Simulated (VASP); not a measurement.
# BaFe2S3 with r2SCAN + rVV10: from relaxation to properties, part 4 of 7

Aim: relax BaFe2S3 with r2SCAN + rVV10, compute its properties on that cell and hold them against experiment. The start is a cell from a database of measured crystal structures.

VASP 6.6.1; r2SCAN with rVV10, spin-polarised from a ferromagnetic start; plane waves and PAW (Ba_sv, Fe, S).

Still holding for the runs below: The magnetic state follows from one typed start and may not be the lowest. Experiment finds antiferromagnetic order in this phase (below 119 K, arxiv:1507.05864), so this ferromagnetic run describes another state. The k-mesh is coarse for a metal.

So far. Step 2 (Relaxing cell and atoms (r2SCAN + rVV10)): It ends with a largest force of 0.008 eV/Å and a pressure of -0.01 GPa. The volume lies +1.3 % from that of the database's start. Step 3 (Second relaxation): It ends with a largest force of 0.008 eV/Å and a pressure of 0.00 GPa. The volume moved by under 0.01 %: the run met its threshold at the first step. The relaxed cell has a, b, c = 8.782, 11.314, 5.312 Å (conventional setting).

## Step 4: Density, ELF and potential (r2SCAN + rVV10)

The relaxed cell gets a fresh self-consistent run, on a basis set for its own volume, to fix the density and to check the remaining stress.

File INCAR:

```
SYSTEM = BaFe2S3
PREC = Accurate
ENCUT = 400
EDIFF = 1E-06
NELM = 100
ISMEAR = 0
SIGMA = 0.05
LREAL = .FALSE.
ALGO = Normal
METAGGA = R2SCAN
LUSE_VDW = .TRUE.
IVDW_NL = 2
BPARAM = 11.95
CPARAM = 0.0093
LASPH = .TRUE.
NBANDS = 69
ISPIN = 2
MAGMOM = 0 0 3 3 3 3 0 0 0 0 0 0
LMAXMIX = 4
LORBIT = 11
LWAVE = .FALSE.
LCHARG = .TRUE.
NCORE = 2
ISIF = 2
LELF = .TRUE.
LVHAR = .TRUE.
```

File POSCAR:

```
BaFe2S3
1.0
    4.3911239071     -5.6567601445      0.0000000000
    4.3911239071      5.6567601445      0.0000000000
    0.0000000000      0.0000000000      5.3118836455
Ba Fe S
2 4 6
Direct
    0.3151726136      0.6848273864      0.2500000000
    0.6848273864      0.3151726136      0.7500000000
    0.8581544989      0.8581544989      0.0000000000
    0.1418455011      0.1418455011      0.5000000000
    0.1418455011      0.1418455011      0.0000000000
    0.8581544989      0.8581544989      0.5000000000
    0.8270045906      0.5925842256      0.2500000000
    0.1729954094      0.4074157744      0.7500000000
    0.5925842256      0.8270045906      0.7500000000
    0.4074157744      0.1729954094      0.2500000000
    0.8687308052      0.1312691948      0.2500000000
    0.1312691948      0.8687308052      0.7500000000
```

File KPOINTS:

```
Automatic mesh
0
Gamma
3 3 4
0 0 0
```

Potentials, in the order of the species: Ba_sv, Fe and S (PBE family, release 64).

The run is started by

```console
mpirun -np 8 vasp_std
```

What it wrote:

```text
[banner, memory and clock lines left out]
running    8 mpi-ranks, on    1 nodes
 distrk:  each k-point on    8 cores,    1 groups
 distr:  one band on    2 cores,    4 groups

 POSCAR found type information on POSCAR BaFeS
 POSCAR found :  3 types and      12 ions
 [... a notice as in an earlier step ...]

 [... a notice as in an earlier step ...]

 LDA part: xc-table for (None), standard interpolation
|                                                                             |
|           W    W    AA    RRRRR   N    N  II  N    N   GGGG   !!!           |
|           W    W   A  A   R    R  NN   N  II  NN   N  G    G  !!!           |
|           W    W  A    A  R    R  N N  N  II  N N  N  G       !!!           |
|           W WW W  AAAAAA  RRRRR   N  N N  II  N  N N  G  GGG   !            |
|           WW  WW  A    A  R   R   N   NN  II  N   NN  G    G                |
|           W    W  A    A  R    R  N    N  II  N    N   GGGG   !!!           |
|                                                                             |
|     The number of bands has been changed from the values supplied in        |
|     The orbitals not found in the WAVECAR file will be initialized with     |
|     random numbers, which is usually adequate. For correlated               |
|     calculations, however, you should redo the groundstate calculation.     |
|     I found NBANDS = 69. Now, NBANDS = 72.                                  |
|                                                                             |

 POSCAR, INCAR and KPOINTS ok, starting setup
 FFT: planning ... GRIDC
 FFT: planning ... GRID_SOFT
 FFT: planning ... GRID
 WAVECAR not read
 entering main loop
       N       E                     dE             d eps       ncg     rms          rms(c)
Total rVV10 correction in eV:      1.9621156    99.4996742
DAV:   1     0.621167255230E+03    0.62117E+03   -0.29838E+04  3456   0.972E+02
DAV:   2    -0.955843718963E+02   -0.71675E+03   -0.66239E+03  3600   0.276E+02
DAV:   3    -0.188831101187E+03   -0.93247E+02   -0.88837E+02  4496   0.115E+02
DAV:   4    -0.194705829032E+03   -0.58747E+01   -0.57875E+01  5152   0.294E+01
DAV:   5    -0.194982725132E+03   -0.27690E+00   -0.27662E+00  5352   0.534E+00    0.339E+01
Total rVV10 correction in eV:      1.9385790    99.4996721
DAV:   6    -0.192687934272E+03    0.22948E+01   -0.14428E+02  5000   0.108E+02    0.732E+01
Total rVV10 correction in eV:      1.9685836    99.4996718
DAV:   7    -0.167777587375E+03    0.24910E+02   -0.65114E+01  4368   0.890E+01    0.201E+01
Total rVV10 correction in eV:      2.0030331    99.4996719
DAV:   8    -0.170193594726E+03   -0.24160E+01   -0.11440E+01  4816   0.124E+01    0.109E+01
Total rVV10 correction in eV:      2.0563804    99.4996719
DAV:   9    -0.169945754452E+03    0.24784E+00   -0.16858E+00  5056   0.928E+00    0.545E+00
Total rVV10 correction in eV:      2.0695300    99.4996720
DAV:  10    -0.170147988851E+03   -0.20223E+00   -0.75184E-01  5200   0.587E+00    0.505E+00
Total rVV10 correction in eV:      2.0665439    99.4996719
DAV:  11    -0.170169914985E+03   -0.21926E-01   -0.97965E-02  4816   0.182E+00    0.322E+00
Total rVV10 correction in eV:      2.0642531    99.4996719
DAV:  12    -0.170189106187E+03   -0.19191E-01   -0.51412E-02  5024   0.156E+00    0.185E+00
Total rVV10 correction in eV:      2.0631519    99.4996719
DAV:  13    -0.170184866275E+03    0.42399E-02   -0.22180E-02  5320   0.134E+00    0.836E-01
Total rVV10 correction in eV:      2.0629095    99.4996719
DAV:  14    -0.170185222669E+03   -0.35639E-03   -0.10553E-02  5344   0.769E-01    0.353E-01
Total rVV10 correction in eV:      2.0643345    99.4996719
DAV:  15    -0.170185231919E+03   -0.92505E-05   -0.17985E-03  5328   0.421E-01    0.126E-01
Total rVV10 correction in eV:      2.0655754    99.4996719
DAV:  16    -0.170185291198E+03   -0.59278E-04   -0.73020E-04  4816   0.158E-01    0.594E-02
Total rVV10 correction in eV:      2.0655834    99.4996719
DAV:  17    -0.170185300856E+03   -0.96585E-05   -0.79559E-05  5040   0.535E-02    0.528E-02
Total rVV10 correction in eV:      2.0656883    99.4996719
DAV:  18    -0.170185301790E+03   -0.93347E-06   -0.11226E-05  4208   0.155E-02    0.386E-02
Total rVV10 correction in eV:      2.0656578    99.4996719
DAV:  19    -0.170185300065E+03    0.17248E-05   -0.72649E-06  4312   0.193E-02    0.196E-02
Total rVV10 correction in eV:      2.0657041    99.4996719
DAV:  20    -0.170185300688E+03   -0.62336E-06   -0.45774E-06  4184   0.243E-02
Total rVV10 correction in eV:      2.0657369    99.4996719
Total rVV10 correction in eV:      2.0657126    99.4996719
   1 F= -.17018530E+03 E0= -.17018365E+03  d E =-.329903E-02  mag=    15.0453
```

Elapsed: 92 s, on 8 MPI ranks of Intel Xeon 6975P-C (Granite Rapids), shared host; peak memory 1.8 GiB.

OUTCAR, selected parts (step 4):

```text
 Found     12 irreducible k-points:

   k-points           NKPTS =     12   k-points in BZ     NKDIM =     12   number of bands    NBANDS=     72

   NELECT =      88.0000    total number of electrons

 E-fermi :   3.7433

 spin component 1
 k-point     1 :       0.0000    0.0000    0.0000
  band No.  band energies     occupation
    ...
     47       2.5267      1.00000
     48       2.8020      1.00000
     49       3.0923      1.00000
     50       3.5839      1.00000
     51       3.7104      0.82377
     52       4.2493      0.00000
     53       6.4882      0.00000
     54       6.8766      0.00000
     55       6.9392      0.00000
     56       7.2743      0.00000
    ...

 k-point     3 :       0.3333    0.3333    0.0000
  band No.  band energies     occupation
    ...
     48       2.7887      1.00000
     49       2.7917      1.00000
     50       3.1634      1.00000
     51       3.2932      1.00000
     52       3.6449      0.99731
     53       7.2468      0.00000
     54       7.4251      0.00000
     55       7.8506      0.00000
     56       7.9365      0.00000
     57       8.0422      0.00000
    ...

 k-point     5 :       0.0000    0.0000    0.2500
  band No.  band energies     occupation
    ...
     47       2.8131      1.00000
     48       2.8307      1.00000
     49       3.1159      1.00000
     50       3.2116      1.00000
     51       3.6389      0.99842
     52       4.0000      0.00000
     53       7.0163      0.00000
     54       7.0222      0.00000
     55       7.1049      0.00000
     56       7.3458      0.00000
    ...

 spin component 2
 k-point     1 :       0.0000    0.0000    0.0000
  band No.  band energies     occupation
    ...
     33       2.2306      1.00000
     34       3.0413      1.00000
     35       3.1355      1.00000
     36       3.1716      1.00000
     37       3.3774      1.00000
     38       4.3231      0.00000
     39       4.6593      0.00000
     40       4.8177      0.00000
     41       5.1517      0.00000
     42       5.1561      0.00000
    ...

  Total       -0.0410365     -0.0043686      0.0218513      0.0000000     -0.0000000      0.0000000
  in kB       -0.2491489     -0.0265237      0.1326682      0.0000000     -0.0000000      0.0000000
  external PRESSURE =      -0.0476681 kB  Pullay stress =       0.0000000 kB

 POSITION                                       TOTAL-FORCE (eV/Angst)
 -----------------------------------------------------------------------------------
      4.39112      2.09105      1.32797        -0.000000     -0.008385      0.000000
      4.39112     -2.09105      3.98391        -0.000000      0.008385     -0.000000
      7.53653      0.00000      0.00000        -0.008182      0.000000      0.000000
      1.24572      0.00000      2.65594         0.008182      0.000000      0.000000
      1.24572      0.00000      0.00000         0.008182      0.000000      0.000000
      7.53653      0.00000      2.65594        -0.008182      0.000000      0.000000
      6.23359     -1.32606      1.32797        -0.001999      0.005641      0.000000
      2.54866      1.32606      3.98391         0.001999     -0.005641      0.000000
      6.23359      1.32606      3.98391        -0.001999     -0.005641      0.000000
      2.54866     -1.32606      1.32797         0.001999      0.005641     -0.000000
      4.39112     -4.17164      1.32797        -0.000000      0.006050      0.000000
      4.39112      4.17164      3.98391        -0.000000     -0.006050      0.000000
 -----------------------------------------------------------------------------------
    total drift:                                0.000000     -0.000000     -0.000000

  FREE ENERGIE OF THE ION-ELECTRON SYSTEM (eV)
  ---------------------------------------------------
  free  energy   TOTEN  =      -170.1853006884 eV

  energy  without entropy=     -170.1820016586  energy(sigma->0) =     -170.18365117

[... 13 parts as in an earlier step ...]

[... 6 further parts left out ...]
```

With spin, VASP writes an ELF for each channel.

This step gave:

| Property | Result |
| --- | --- |
| SCF cycles | 20 |
| bands | 72 |
| pressure | -0.004767 GPa |

Valence electrons inside each PAW sphere by angular momentum. Sphere charges, by row:

```
atom  s (e)  p (e)  d (e)  tot (e)
 Ba1  2.004  5.618  0.197    7.819
 Ba2  2.004  5.618  0.197    7.819
 Fe3  0.402   0.53  6.137    7.069
 Fe4  0.402   0.53  6.137    7.069
 Fe5  0.402   0.53  6.137    7.069
 Fe6  0.402   0.53  6.137    7.069
  S7   1.32  2.431      0     3.75
  S8   1.32  2.431      0     3.75
  S9   1.32  2.431      0     3.75
 S10   1.32  2.431      0     3.75
 S11  1.324  2.411      0    3.735
 S12  1.324  2.411      0    3.735
```

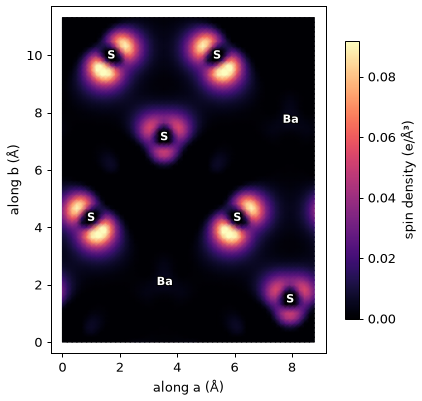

Spin density in the ab plane of the conventional cell at fractional z = 0.250, with atoms of Ba and S within 0.2 Å of it. The map starts off the cell's origin, so that atoms lie inside it.

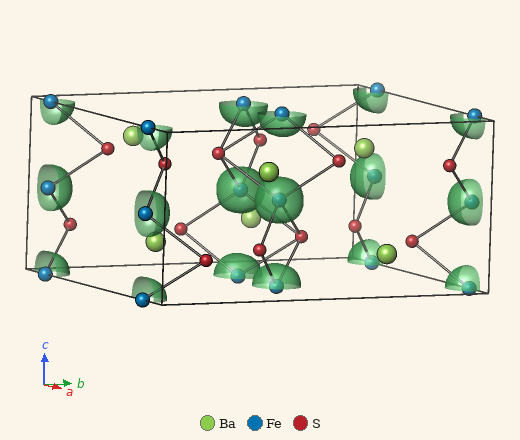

Surface of spin density = 0.48 e/Å³, which holds about 70 % of the integral of its size.

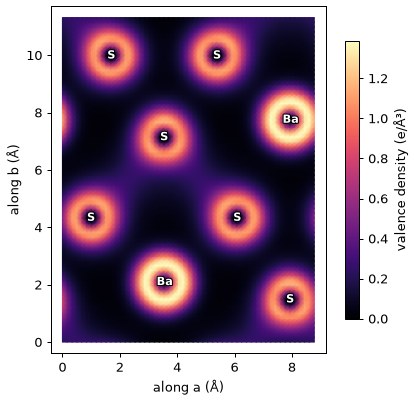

Valence density in the ab plane of the conventional cell at fractional z = 0.250, with atoms of Ba and S within 0.2 Å of it. It is the smooth field of the valence electrons, not physical close to the nuclei. The map starts off the cell's origin, so that atoms lie inside it.

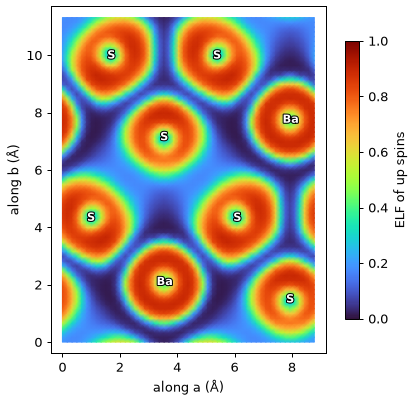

ELF of up spins in the ab plane of the conventional cell at fractional z = 0.250, with atoms of Ba and S within 0.2 Å of it. It is the smooth field of the valence electrons, not physical close to the nuclei. The map starts off the cell's origin, so that atoms lie inside it.

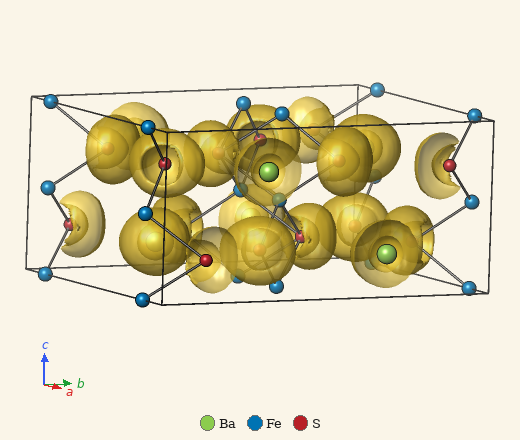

Surface of ELF of up spins = 0.82.

In this run the pressure is 0.00 GPa, small enough to go on.

[end of part 4 of 7]

[Lines on the potential files, build, host, timing and source positions are cut from VASP's logs without a mark.]

[Logs are printed without paths, hosts, clocks, repeated set-up lines and the standing remarks that a program may print on its own settings, such as how far it seeks lower states.]

[Hosts, paths, dates, database ids (printed as entryN), source tags and the programs' standing remarks are cut or masked in the printed files.]

[A measured line is paired with the nearest computed mode of its activity, which favours agreement.]

[In band tables of VASP the shares of atoms and orbitals are scaled to a sum of 1 inside the atoms' spheres.]
